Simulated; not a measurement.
**Geometry relaxation, with input and output: Rh**

System: Rh (Fm-3m, 1 atom in the cell).
Method: DFT, PBE, plane waves, PAW, no spin polarisation.

The structure derives from an entry of the Crystallography Open Database. Figures and captions count atoms from 1; the log counts them from 0 in places.

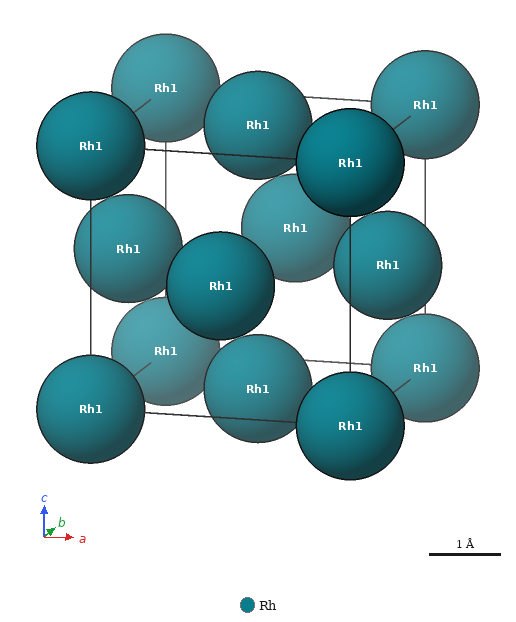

The input geometry (spheres-only view of the cell 4 times as large as that of the calculation, set on its symmetry axes, seen slightly off an axis; atoms are numbered from 1 in the order of the input).

**The input**
```yaml
crystal:
  lattice:
    - [0.0, 1.917887037, 1.917887037]
    - [1.917887037, 0.0, 1.917887037]
    - [1.917887037, 1.917887037, 0.0]
  atoms:
    - { symbol: Rh, position: [0.0, 0.0, 0.0] }
basis:
  ecutwfc: 420
kpoints:
  mp_grid: { grid: [16, 16, 16] }
hamiltonian:
  xc: pbe
scf:
  occupations: { method: gaussian, width: 0.1 }
  n_extra_bands: 16
output:
  forces: true
  eigenvalues: true
  stress: true
relax:
  adjacent_minimum: "off"
  f_tol: 0.02
  max_steps: 70
  cell: { stress_tol: 0.1 }
```

Machine: 2 threads of Arm Neoverse V2, 24 GiB of memory available, shared host.

Command:
```bash
dft run input.yaml --threads 2 --pin off --max-ram 5120MiB --backend cpu --events-out ev --progress --plain --runs-dir out
```

**The program's output**
```
scf.n_extra_bands = 16 over 9 filled bands (N_el = 17.0): the run solves 25 bands
Engine: dft, aarch64-unknown-linux-gnu
Pseudopotentials: kind: paw
Pseudopotential: Rh, paw, valence charge 17, recommended cutoff 420 eV (normal), Rh.paw
Functional definition: PBE
  parameter kappa = 0.804
  parameter beta = 0.06672455060314922
  exchange = pbe_x(kappa = kappa, mu = beta*pi^2/3)
  correlation = pbe_c(beta = beta)
Crystal: 1 atoms, lattice volume = 14.109 Å³
Basis set: ecut = 420 eV, 283 PW (Γ), exchange–correlation on 40×40×40 points (8 copies of the dense FFT grid, shifted against one another)
Bands: 25, of which v1, the nominal top of the filled ones, is band 9 counted from 1 (8 counted from 0)
Symmetry: 48 space group operations
Space group: Fm-3m (ITA 225), of the structure as read, at distance tolerance 2.4e-5 Å
k-points: 145 of 4096
Non-local potential: Rh, projectors of the file, l = 0: 3, l = 1: 2, l = 2: 2, l = 3: 1
PAW form: soft (Blöchl's): semilocal exchange-correlation on the pseudo side does not see the compensation charge
PAW one-centre angular grid: Rh, 590 points (default); XC on 64 Gauss nodes
Initial density: superposition of atomic densities (neutral atoms: chi_scale 0, normalization atom), corrected by the library's trained network
Initial wavefunctions: pseudopotential atomic-orbital guess
Functional: x = pbe(κ = 0.804, μ = 0.2195149727645171), c = pbe(β = 0.06672455060314922)
SCF iter   1: F=—  HF=-6402.891863 eV  |F-HF|=—  |Δ(HF+E_count)|=         —  Δρ=2.99e-3  dr2=4.49e-4  ethr=1.77e-3  ⟨swp⟩=5.0  Hψ=17276  notcnv=0  defer=1081
preconditioner: auto → none  [metal: Δε(μ)=0.004 eV  Ē_g=32.965 eV  σ=0.100 eV  W_gap=0.02  n_scr=0 (ndim 8)  ℏωp=29.7 eV  f_vac=0.000  D(μ)=1.56/eV (n_scr^D=14)]
SCF iter   2: F=—  HF=-6402.891839 eV  |F-HF|=—  |Δ(HF+E_count)|=   2.36e-5  Δρ=1.63e-3  dr2=1.25e-4  ethr=2.64e-6  ⟨swp⟩=2.1  Hψ=5547  notcnv=0  defer=1193
SCF iter   3: F=—  HF=-6402.891825 eV  |F-HF|=—  |Δ(HF+E_count)|=   1.38e-5  Δρ=9.07e-4  dr2=1.64e-5  ethr=7.38e-7  ⟨swp⟩=2.6  Hψ=3229  notcnv=0  defer=1193
SCF iter   4: F=—  HF=-6402.891839 eV  |F-HF|=—  |Δ(HF+E_count)|=   1.42e-5  Δρ=1.52e-4  dr2=1.91e-6  ethr=9.62e-8  ⟨swp⟩=2.0  Hψ=2822  notcnv=0  defer=1193
SCF iter   5: F=—  HF=-6402.891839 eV  |F-HF|=—  |Δ(HF+E_count)|=   1.17e-7  Δρ=4.68e-5  dr2=2.51e-7  ethr=1.12e-8  ⟨swp⟩=2.0  Hψ=3289  notcnv=0  defer=1193
SCF iter   6: F=-6402.891839 eV  HF=-6402.891839 eV  |F-HF|=1.04e-8  |Δ(HF+E_count)|=   5.63e-8  Δρ=1.11e-5  dr2=1.48e-8  ethr=5.88e-10  ⟨swp⟩=9.2  Hψ=19133  notcnv=0
SCF 1 converged in 6 iterations: F = -6402.891839 eV  dr2 = 1.48e-8
  greatest PAW one-centre occupation: 1.000 electrons in one spin orbital (limit 2), on the Rh atom at site 0 (counted from 0), in its partial waves of l = 0
relax step   1: F+E_penalty+E_count = -6402.89183939 eV  Δ(F+E_penalty+E_count) = +0.000e0 eV  max|allowed force component| = 0.000e0 eV/Å  Δτ_max = 0.0000 Å  P = -1.080 GPa  Ω = 14.109 Å³  (6 SCF iters, dr2 threshold 1.00e-7 eV, accepted)
Crystal: 1 atoms, lattice volume = 13.998 Å³
Initial density: handed on by an earlier stage of this run
Initial wavefunctions: those handed on with the density
iter 1 solved again at ethr=4.59e-7 eV; its pass at ethr=3.10e-3 eV (dr2=7.80e-5 eV) is discarded
SCF iter   1: F=—  HF=-6402.891983 eV  |F-HF|=—  |Δ(HF+E_count)|=         —  Δρ=7.83e-4  dr2=7.81e-5  ethr=4.59e-7  ⟨swp⟩=2.2  Hψ=16675  notcnv=0
preconditioner: auto → none  [metal: Δε(μ)=0.003 eV  Ē_g=33.109 eV  σ=0.100 eV  W_gap=0.02  n_scr=0 (ndim 8)  ℏωp=29.8 eV  f_vac=0.000  D(μ)=1.54/eV (n_scr^D=14)]
SCF iter   2: F=—  HF=-6402.891966 eV  |F-HF|=—  |Δ(HF+E_count)|=   1.63e-5  Δρ=3.87e-4  dr2=9.30e-6  ethr=4.59e-7  ⟨swp⟩=2.0  Hψ=4039  notcnv=0
SCF iter   3: F=—  HF=-6402.891964 eV  |F-HF|=—  |Δ(HF+E_count)|=   1.93e-6  Δρ=1.55e-4  dr2=1.11e-6  ethr=5.47e-8  ⟨swp⟩=2.0  Hψ=4648  notcnv=0
SCF iter   4: F=-6402.891965 eV  HF=-6402.891965 eV  |F-HF|=6.35e-9  |Δ(HF+E_count)|=   3.08e-7  Δρ=1.74e-5  dr2=1.10e-8  ethr=5.88e-10  ⟨swp⟩=4.0  Hψ=14203  notcnv=0
SCF 2 converged in 4 iterations: F = -6402.891965 eV  dr2 = 1.10e-8
relax step   2: F+E_penalty+E_count = -6402.89196476 eV  Δ(F+E_penalty+E_count) = -1.254e-4 eV  max|allowed force component| = 0.000e0 eV/Å  Δτ_max = 0.0000 Å  P = +0.954 GPa  Ω = 13.998 Å³  energy of the carried Pulay correction = +7.558e-5 eV  (4 SCF iters, dr2 threshold 1.00e-7 eV, accepted)
Crystal: 1 atoms, lattice volume = 14.050 Å³
iter 1 solved again at ethr=9.23e-8 eV; its pass at ethr=3.10e-3 eV (dr2=1.57e-5 eV) is discarded
SCF iter   1: F=—  HF=-6402.892087 eV  |F-HF|=—  |Δ(HF+E_count)|=         —  Δρ=3.57e-4  dr2=1.66e-5  ethr=9.23e-8  ⟨swp⟩=2.2  Hψ=14460  notcnv=0
preconditioner: auto → none  [metal: Δε(μ)=0.004 eV  Ē_g=33.042 eV  σ=0.100 eV  W_gap=0.02  n_scr=0 (ndim 8)  ℏωp=29.7 eV  f_vac=0.000  D(μ)=1.55/eV (n_scr^D=14)]
SCF iter   2: F=—  HF=-6402.892083 eV  |F-HF|=—  |Δ(HF+E_count)|=   3.99e-6  Δρ=1.73e-4  dr2=1.94e-6  ethr=9.23e-8  ⟨swp⟩=2.1  Hψ=4229  notcnv=0
SCF iter   3: F=—  HF=-6402.892082 eV  |F-HF|=—  |Δ(HF+E_count)|=   4.29e-7  Δρ=6.83e-5  dr2=2.17e-7  ethr=1.14e-8  ⟨swp⟩=1.8  Hψ=4425  notcnv=0
SCF iter   4: F=-6402.892082 eV  HF=-6402.892082 eV  |F-HF|=1.03e-9  |Δ(HF+E_count)|=   5.39e-8  Δρ=6.38e-6  dr2=1.40e-9  ethr=5.88e-10  ⟨swp⟩=4.6  Hψ=12099  notcnv=0
SCF 3 converged in 4 iterations: F = -6402.892082 eV  dr2 = 1.40e-9
relax step   3: F+E_penalty+E_count = -6402.89208241 eV  Δ(F+E_penalty+E_count) = -1.177e-4 eV  max|allowed force component| = 0.000e0 eV/Å  Δτ_max = 0.0000 Å  P = -0.009 GPa  Ω = 14.050 Å³  energy of the carried Pulay correction = +4.021e-5 eV  (4 SCF iters, dr2 threshold 1.00e-7 eV, accepted)
Initial wavefunctions: pseudopotential atomic-orbital guess (no wavefunctions were taken with the density)
iter 1 solved again at ethr=1.09e-7 eV; its pass at ethr=3.10e-3 eV (dr2=1.86e-5 eV) is discarded
SCF iter   1: F=—  HF=-6402.892040 eV  |F-HF|=—  |Δ(HF+E_count)|=         —  Δρ=1.50e-5  dr2=4.26e-9  ethr=1.09e-7  ⟨swp⟩=2.8  Hψ=26068  notcnv=0
eigensolver tolerance schedule: the retry pair's looser diagonalisation over-reported the residual by 4357.49 of it (diagonalisation noise at 0.18 of the residual, at the tolerance the schedule requests for it); recorded, not acted on — ethr = c·dr2/N_el stays at c = 1.0e-1
preconditioner: auto → none  [metal: Δε(μ)=0.004 eV  Ē_g=33.041 eV  σ=0.100 eV  W_gap=0.02  n_scr=0 (ndim 8)  ℏωp=29.7 eV  f_vac=0.000  D(μ)=1.55/eV (n_scr^D=14)]
SCF iter   2: F=—  HF=-6402.892040 eV  |F-HF|=—  |Δ(HF+E_count)|=   6.80e-7  Δρ=7.44e-6  dr2=1.09e-9  ethr=2.51e-11  ⟨swp⟩=2.6  Hψ=5010  notcnv=0
SCF iter   3: F=—  HF=-6402.892040 eV  |F-HF|=—  |Δ(HF+E_count)|=   1.63e-9  Δρ=1.93e-6  dr2=4.42e-10  ethr=6.41e-12  ⟨swp⟩=2.2  Hψ=4732  notcnv=0
SCF iter   4: F=-6402.892040 eV  HF=-6402.892040 eV  |F-HF|=0.00e0  |Δ(HF+E_count)|=  1.06e-10  Δρ=3.40e-7  dr2=4.63e-12  ethr=1.00e-12  ⟨swp⟩=3.4  Hψ=13605  notcnv=0
SCF 4 converged in 4 iterations: F = -6402.892040 eV  dr2 = 4.63e-12
relax step   4: F+E_penalty+E_count = -6402.89204031 eV  Δ(F+E_penalty+E_count) = +4.210e-5 eV  max|allowed force component| = 0.000e0 eV/Å  Δτ_max = 0.0000 Å  P = -0.007 GPa  Ω = 14.050 Å³  stress off target by 6.74e-3 GPa  SCF on the basis re-selected at this cell (its energy is not comparable with the rows above)  (4 SCF iters)
```

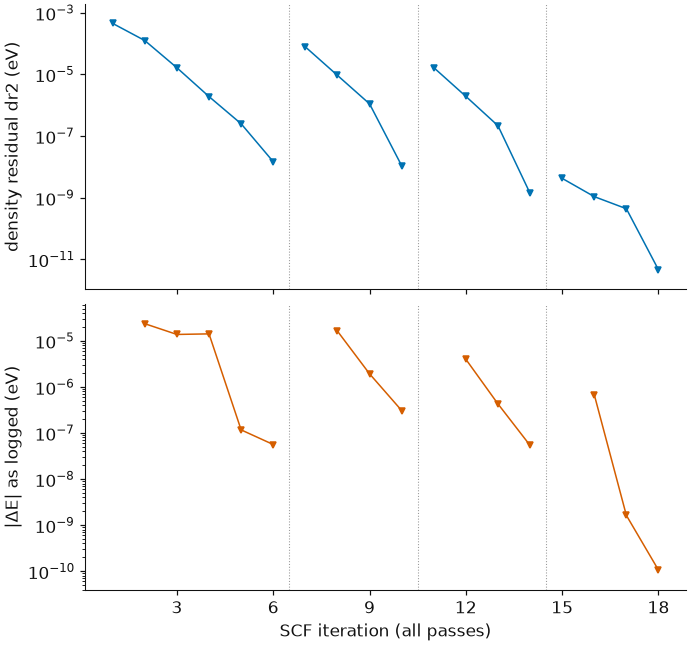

Convergence of the self-consistent field: density residual dr2 and size of the energy change against the SCF iteration. The dotted lines part the SCF passes of the relaxation: geometry steps, rejected trials and re-solves on a re-selected basis. The passes take 6, 4, 4 and 4 iterations.

```
basis re-selected at this cell: Δ(F+E_penalty+E_count) = +4.210e-5 eV, ΔP = +0.002 GPa vs the last step (what re-selecting the basis moved, of the pressure what is left beyond the Pulay correction that the steps carried, after the strain that the cell walked since its last selection, with what the two solves' SCF thresholds leave and, on support functions, any second-order correction that the steps lacked; it is no measure of the basis error at this ecutwfc). This SCF's stress stands 6.74e-3 GPa from its target on what of the cell is left free (relax.cell.stress_tol is 1.00e-1 GPa) and its largest allowed force component is 0.00e0 eV/Å (relax.f_tol is 2.00e-2 eV/Å): within both
SCF converged after 4 iterations
Free energy (F): -6402.892040 eV
Harris-Foulkes:  -6402.892040 eV  (|F-HF|=0.00e0)
Internal energy: -6402.884294 eV  (E = F + TS)
E sigma→0 (E₀):  -6402.888167 eV
Entropy (-TS):   -0.007746 eV (-7.746 meV/atom)
Fermi energy:    21.768482 eV
--- Per-component energies (eV) ---
  E_band       = -94.246573
  E_kinetic    = 572.821201
  E_local      = -1589.853378  (includes V_loc(G=0)·N_el)
  E_nonlocal   = 354.554501
  E_hartree    = 558.821062
  E_xc         = -221.763355
  E_vxc        = -278.384701  (∫ρ·V_xc dr)
  E_paw        = -3586.865346  (= ΣΔE_a)
  E_vpaw       = -271.027250  (= ΣTr[D̂ρ^β])
  E_aug_tail   = 0.000885  (compensation charges beyond the density's cutoff)
  E_ewald      = -2490.599864
  E_smearing   = -0.007746  (= −TS)
  E_closure    = -0.000000  (closes the sum)
  Σ components = -6402.892040   (vs F -6402.892040, Δ=0.00e0)
--- Forces (eV/Å), atoms counted from 1 ---
  atom   1  Rh    -0.00000000     0.00000000     0.00000000
  max |Σ_I F_I| component: 3.70e-32 eV/Å
--- Stress (GPa, compression-positive) ---
       -0.006742      -0.000000      -0.000000
       -0.000000      -0.006742      -0.000000
       -0.000000       0.000000      -0.006742
  P = ⅓ Tr σ = -0.0067 GPa (-0.067 kbar)
--- Band table (eV; the first three rows and the last of 145) ---
  k-point 0: bands = ["-57.0340", "-24.5295", "-24.5295", "-24.5295", "13.9721", "18.8004", "18.8004", "18.8004", "20.8169", "20.8169", "37.5985", "42.8196", "42.8196", "42.8196", "48.6175", "53.3726", "53.3726", "53.3726", "59.3432", "59.3432", "59.3432", "63.2423", "63.2423", "68.5992", "68.5992"]
  k-point 1: bands = ["-57.0302", "-24.5561", "-24.5331", "-24.5331", "14.1262", "18.7337", "18.8601", "18.8601", "20.7843", "20.7843", "37.8136", "42.0138", "43.0396", "43.0396", "49.4690", "52.4868", "52.8888", "52.8888", "58.9775", "58.9775", "60.1840", "63.4524", "63.4524", "68.6475", "69.3779"]
  k-point 2: bands = ["-57.0191", "-24.6319", "-24.5434", "-24.5434", "14.5632", "18.5760", "19.0092", "19.0092", "20.7229", "20.7229", "38.3635", "40.3921", "43.6709", "43.6709", "49.4990", "51.5214", "51.5214", "52.6915", "58.4633", "58.4633", "61.6306", "63.8180", "63.8180", "68.7935", "71.1165"]
  k-point 144: bands = ["-56.8972", "-24.9775", "-24.9775", "-24.7868", "16.9225", "18.0976", "18.0976", "20.6200", "22.7337", "31.2416", "31.2416", "32.8056", "34.2204", "46.9832", "46.9832", "51.1166", "56.2260", "56.7863", "56.7863", "58.5455", "64.4180", "68.1122", "69.0645", "69.0645", "70.4547"]
--- Relaxed structure (3 steps of the walk, 3 accepted, 1 SCFs on fresh bases) ---
  F+E_penalty+E_count = -6402.89204031 eV   max|allowed force component| = 0.000e0 eV/Å   (the final SCF, on the basis selected at the relaxed cell)
  cell:  # Å, volume = 14.0497 Å³
    - [-2.929838918914965e-34, 1.9151904459972964, 1.9151904459972964]
    - [1.9151904459972964, -6.114446439474709e-34, 1.9151904459972964]
    - [1.9151904459972964, 1.9151904459972964, -4.203681927138862e-34]
  atoms:
    - { symbol: Rh, position: [0.0, 0.0, 0.0] }
```

**Trajectory as extended XYZ (Å, eV, eV/Å), 4 frames, from step=1 to step=4**
```
1
Lattice="0.0000 1.9179 1.9179 1.9179 0.0000 1.9179 1.9179 1.9179 0.0000" Properties=species:S:1:pos:R:3:forces:R:3 step=1 energy=-6402.89184 pressure_GPa=-1.08
Rh    0.0000    0.0000    0.0000    0.0000   0.0000   0.0000
1
Lattice="0.0000 1.9128 1.9128 1.9128 0.0000 1.9128 1.9128 1.9128 0.0000" Properties=species:S:1:pos:R:3:forces:R:3 step=2 energy=-6402.89196 pressure_GPa=0.95
Rh    0.0000    0.0000    0.0000    0.0000   0.0000   0.0000
1
Lattice="0.0000 1.9152 1.9152 1.9152 0.0000 1.9152 1.9152 1.9152 0.0000" Properties=species:S:1:pos:R:3:forces:R:3 step=3 energy=-6402.89208 pressure_GPa=-0.01
Rh    0.0000    0.0000    0.0000    0.0000   0.0000   0.0000
1
Lattice="0.0000 1.9152 1.9152 1.9152 0.0000 1.9152 1.9152 1.9152 0.0000" Properties=species:S:1:pos:R:3:forces:R:3 step=4 energy=-6402.89204 pressure_GPa=-0.01
Rh    0.0000    0.0000    0.0000    0.0000   0.0000   0.0000
```

**Key numbers**

- outcome: converged
- space group (tolerance 0.01 Å): Fm-3m (225)
- electrons treated: 17
- free energy: −6402.8920 eV
- Fermi energy: 21.768 eV
- gap on the k-point mesh: none (metallic)
- pressure: −0.01 GPa
- final volume: 14.05 Å³
- largest force (length of the vector) at the end: under 0.001 eV/Å
- final cell: a = 2.708 Å, b = 2.708 Å, c = 2.708 Å, α = 60.00°, β = 60.00°, γ = 60.00°
- wall time: 4 s (CPU time 7.5 s)
- peak memory: 0.31 GiB

Settings chosen away from the usual ones: scf.n_extra_bands set to 16.
